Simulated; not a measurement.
# Br_Cl (0) in a 80-atom cell of ThCl4 (I4_1/amd), part 2 of 2

Aim: the structure, spin and electronic states of Br_Cl in ThCl4 (I4_1/amd) with charge 0. The model is a cell of 80 host atoms with 1 Cl taken out and 1 Br put in.

Plane-wave PAW DFT, PBEsol; relaxation and single points of a defect supercell.

So far: Set-up; Relaxing the atoms, PBEsol.

## 3. Levels and charges at this geometry

Level of this step: plane-wave PAW DFT, PBEsol; single point of a supercell; PAW set soft_1.

The energy is taken again at one point at (¼, ¼, ¼), on the same structure. This run also reports how far each state near the gap is spread.

The sampling is now one point at (¼, ¼, ¼).

File q0.semi/input.yaml:

```yaml
crystal:
  checkpoint: "../q0.relax.run"
  host: checkpoint
basis:
  ecutwfc: 420
  xc_grid: 2
hamiltonian:
  xc: pbesol
  pseudopotentials: { kind: paw, paw: { folder: soft_1 }, xc_functional: pbe }
kpoints:
  mp_grid: { grid: [1, 1, 1], shift: [0.25, 0.25, 0.25] }
scf:
  occupations: { method: fixed }
  max_iter: 100
output:
  forces: true
  charged_corrections:
    epsilon: [4.05, 4.05, 3.65]
    static_epsilon: [11.69, 11.69, 6.61]
    defect_position: [0.620686, 0.46344, 0.657247]
  eigenvalues: true
  eigenstates: { localisation: true }
  populations: true
checkpoint:
  read: "../q0.relax.run"
  write: "../q0.semi.run"
  compress: false
  write_wavefunctions: false
  write_every: 100000
```

Command:

```bash
$ dft run input.yaml --threads 8 --pin off --max-ram 17899MiB --backend cpu --events-out ev --progress --plain --runs-dir out
```

Numbers of over 12 decimals in the logs are rounded to 6 here.

Log:

```text
[...]
crystal.checkpoint: the structure is that of <dir>, a `relax` run, at its step 6: its result, under pbesol at a charge of 0 e; 80 atoms read, 0 with a starting moment; crystal.structure_sha256 for this input is
Th: projections on atomic orbitals take those of the free atom [Xe 4f14 5d10] 5f0 6s2 6p6 6d2 7s2, of charge +0.00 (hamiltonian.pseudopotentials.projection_atoms); [...]
[...]
Crystal: 80 atoms, lattice volume = 2140.224 Å³
Basis set: ecut = 420 eV, 41909 PW (Γ), exchange–correlation on 192×192×192 points (8 copies of the dense FFT grid, shifted against one another)
Bands: 400, of which v1, the nominal top of the filled ones, is band 320 counted from 1 (319 counted from 0)
Symmetry: 1 space group operations
[...]
k-points: 1
[...]
Stability of the state it starts from, as read at its close in the unpolarized treatment: not read negative (Ritz values of 1 − χ₀K, real part plus size of imaginary part, from 1.0 to 1.5, by its mixing steps under no symmetry)
[...]
iter 1 solved again at ethr=1.90e-6 eV; its pass at ethr=3.10e-3 eV (dr2=1.22e-2 eV) is discarded
[...]
SCF iter   5: F=-278726.618967 eV  HF=-278726.618967 eV  |F-HF|=6.93e-8  |Δ(HF+E_count)|=   1.30e-6  Δρ=1.37e-6  dr2=4.88e-8  ethr=1.56e-11  ⟨swp⟩=13.0  Hψ=2393  notcnv=0
SCF 1 converged in 5 iterations: F = -278726.618967 eV  dr2 = 4.88e-8
[...]
SCF converged after 5 iterations
Free energy (F): -278726.618967 eV
[...]
Internal energy: -278726.618967 eV  (E = F + TS)
E sigma→0 (E₀):  -278726.618967 eV
Fermi energy:    4.079131 eV
[...]
--- Forces (eV/Å), atoms counted from 1 ---
  atom   1  Th     0.00123054     0.00458909     0.00075720
  atom   2  Th     0.00220423     0.00039750     0.00344477
  [... 7 atoms left out ...]
  atom  10  Cl     0.01122307    -0.00022182     0.00750509
  [... 42 atoms left out ...]
  atom  53  Br    -0.00238253     0.01481525     0.01041744
  atom  54  Cl    -0.01098834    -0.00154280     0.00813426
  atom  55  Cl     0.01292328    -0.00044091    -0.00862352
  [... 2 atoms left out ...]
  atom  58  Cl    -0.01240087    -0.00328143    -0.00803171
  atom  59  Cl     0.00212455    -0.01343559     0.00812681
  [... 11 atoms left out ...]
  atom  71  Th    -0.00219597     0.00506457     0.00072326
  atom  72  Th     0.00069746     0.00021405    -0.00658260
  [... 3 atoms left out ...]
  atom  76  Cl     0.00057396    -0.01285103    -0.00584645
  [... 3 atoms left out ...]
  atom  80  Cl     0.01046921    -0.00084974     0.00602901
  max |Σ_I F_I| component: 5.30e-6 eV/Å
--- Band table (eV) ---
[...]
--- Löwdin populations: 80 sites ---
  site symbol       q [e]
     0     Th     11.2597
     1     Th     11.2600
  [... 7 atoms left out ...]
     9     Cl      7.1544
  [... 42 atoms left out ...]
    52     Br      7.0687
    53     Cl      7.1522
    54     Cl      7.1517
  [... 2 atoms left out ...]
    57     Cl      7.1515
    58     Cl      7.1501
  [... 11 atoms left out ...]
    70     Th     11.2881
    71     Th     11.3105
  [... 3 atoms left out ...]
    75     Cl      7.1573
  [... 3 atoms left out ...]
    79     Cl      7.1515
  spilling = 0.003187 (of n_electrons = 640.000000)
```

Run time: 33 s. Hardware: 8 threads of Arm Neoverse V2, shared host; peak memory 4.3 GiB; 4.2 min of CPU time.

Under PBEsol at one point at (¼, ¼, ¼) the largest force component on this structure is 0.02 eV/Å.

States next to the filling edge at the first k-point, on the run's own zero (eigenstates.tsv). The participation number counts the atoms that a state is spread over, of 80; bands count from 0.

| spin | band | energy (eV) | occupation | participation | largest share on | share |
| --- | --- | --- | --- | --- | --- | --- |
| both | 314 | 3.858 | 2.00 | 39.3 | Br53 | 0.09 |
| both | 315 | 3.871 | 2.00 | 14.4 | Br53 | 0.24 |
| both | 316 | 3.923 | 2.00 | 50.9 | Cl17 | 0.04 |
| both | 317 | 3.942 | 2.00 | 44.8 | Br53 | 0.06 |
| both | 318 | 3.966 | 2.00 | 19.8 | Br53 | 0.19 |
| both | 319 | 4.079 | 2.00 | 6.7 | Br53 | 0.34 |
| both | 320 | 7.972 | 0.00 | 17.9 | Th11 | 0.11 |
| both | 321 | 7.974 | 0.00 | 19.6 | Th12 | 0.09 |
| both | 322 | 7.978 | 0.00 | 17.6 | Th21 | 0.11 |
| both | 323 | 7.979 | 0.00 | 20.8 | Th42 | 0.08 |
| both | 324 | 7.985 | 0.00 | 21.5 | Th21 | 0.10 |

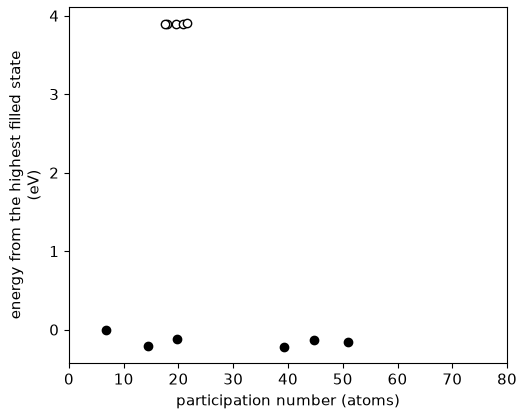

States next to the filling edge at the first k-point: energy against spread. Filled marks are occupied, open marks empty.

Under PBEsol at one point at (¼, ¼, ¼), the highest filled state is spread over 7 of 80 atoms, and the lowest empty one, 3.89 eV above it, is spread over 18 of 80 atoms.

Löwdin populations of the atoms near the centre, and their excess over far atoms of the same element, which can also hold differences between inequivalent host sites (the log counts sites from 0):

| atom | distance from the centre (Å) | electrons | excess |
| --- | --- | --- | --- |
| Br53 | 0.15 | 7.069 | - |
| Th72 | 2.79 | 11.311 | 0.050 |
| Th71 | 2.91 | 11.288 | 0.028 |
| Cl76 | 3.14 | 7.157 | 0.004 |
| Cl59 | 3.15 | 7.150 | -0.003 |
| Cl55 | 3.52 | 7.152 | -0.002 |
| Cl58 | 3.53 | 7.152 | -0.002 |
| Cl54 | 3.63 | 7.152 | -0.001 |

From the caveats of place-levels on the PBEsol run of this state at one point at (¼, ¼, ¼), each cut to its opening words:

- charge 0: its displacements don't fall off away from the defect: farther atoms stand 0.021 Å off the host's places

## 4. Results

| Property | Result |
| --- | --- |
| charge | 0 |
| total moment | none, the run has no spin polarisation |
| energy gained in the first finished relaxation of this state as set up | 0.66 eV, from the randomly displaced start |
| largest displacement from the ideal sites | 0.15 Å |
| neighbours of Br53 | Th 2.83, Th 3.02, Cl 3.14, Cl 3.28, Cl 3.41, Cl 3.41 Å |
| move of Br53 off its site | 0.15 Å |
| highest filled state at the first k-point | spread over 7 of 80 atoms |
| lowest empty state at the first k-point | 3.89 eV above it, spread over 18 of 80 atoms |

In words: At charge 0 the cell relaxes by 0.66 eV from its start (a figure that depends in part on that start) in its first finished relaxation; after the last one (PBEsol) atoms stand up to 0.15 Å from the ideal sites; at the first k-point the highest filled state is spread over 7 of 80 atoms and the lowest empty one lies 3.89 eV above it. place-levels (PBEsol) holds charge 0 at 0 μB, and puts (+1/0) at 0.00 eV (with band filling) and (0/−1) at 3.73 eV (with band filling) above the valence top, with a gap of 3.73 eV. The energy fell by 0.662 eV from the randomly displaced start; against the sites as typed, Br53 ends farthest off, by 0.15 Å, once the mean shift is taken out. Keep in mind: one k-point off the zone centre stands for the whole zone; PBEsol makes the gap too small and tends to spread out bound carriers; spin–orbit coupling, which can matter with heavy atoms, is left out.

[Logs are printed without paths, hosts, clocks, repeated set-up lines and the standing remarks that a program may print on its own settings, such as how far it seeks lower states.]

[Hosts, paths, dates, database ids (printed as entryN), source tags and the programs' standing remarks are cut or masked in the printed files.]

[A defect's name tells the site on which it was built; relaxed atoms can leave that site.]

[For some hosts the program warned that the k-mesh of the response run may be too coarse for force constants and the static dielectric constant; such warnings are not shown here.]
